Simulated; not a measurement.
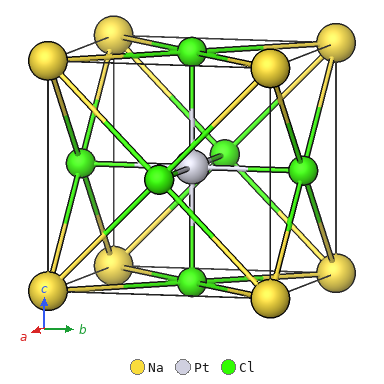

System: NaPtCl₃, space group Pm-3m (No. 221) (cell built by us, not taken from a database). The picture shows the cell.

Input of the run:
```
crystal:
  lattice:
    - [4.939973878, 0.0, 0.0]
    - [0.0, 4.939973878, 0.0]
    - [0.0, 0.0, 4.939973878]
  atoms:
    - { symbol: Na, position: [0.0, 0.0, 0.0] }
    - { symbol: Pt, position: [0.5, 0.5, 0.5] }
    - { symbol: Cl, position: [0.0, 0.5, 0.5] }
    - { symbol: Cl, position: [0.5, 0.5, 0.0] }
    - { symbol: Cl, position: [0.5, 0.0, 0.5] }
basis:
  ecutwfc: 420
kpoints:
  mp_grid: { grid: [8, 8, 8] }
hamiltonian:
  xc: pbe
scf:
  occupations: { method: fermi_dirac, width: 0.15 }
output:
  forces: true
  stress: true
  eigenvalues: true
elastic:
  mode: relaxed_ion
  amplitude: 0.005
  stencil: two_point
```

Run as:
```bash
dft run input.yaml --threads 1 --pin off --max-ram 2048MiB --backend cpu --events-out ev --progress --plain --runs-dir out
```

How it was computed, with an electronic-structure code: elastic stress-strain coefficients at zero temperature from small strains of the given cell, Voigt order xx yy zz yz xz xy, Cartesian axes of the cell vectors; plane waves with PAW datasets, Γ-centred k mesh. Level: PBE, no spin polarisation.

- wave cutoff: 420 eV
- k mesh: 8×8×8
- occupations: Fermi–Dirac
- smearing width: 0.15 eV
- ions: relaxed
- strain amplitude: 0.005

Describe the result: the sound velocities against the direction of travel in the xy and xz planes, from the elastic constants and the density.

Along x the longitudinal wave runs at 4.70 km/s and the transverse ones at 1.37 and 1.37 km/s, the same along y and z; along x + y they run at 3.95, 2.90 and 1.37 km/s (density 4.47 g/cm³). Over all directions E runs from 24 to 90 GPa, a ratio of 3.8, a strong anisotropy. E is 90 GPa along x, y and z alike, and 24 GPa along the body diagonal x + y + z. The Hill averages are K = 49 GPa and G = 16 GPa, Poisson's ratio 0.35; K/G = 3.02.

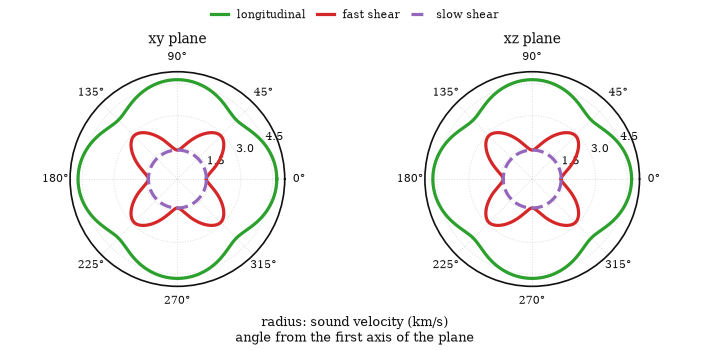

Limits of the calculation: cell is a saddle point at the zone centre; metal sensitive to the k mesh.

Time and hardware: the PBE elastic-constant run behind this (5 atoms in its input) took 91 s of wall time on one thread of Arm Neoverse V1, with a peak memory of 0.61 GiB. The host was shared with other jobs. The program was a development build.
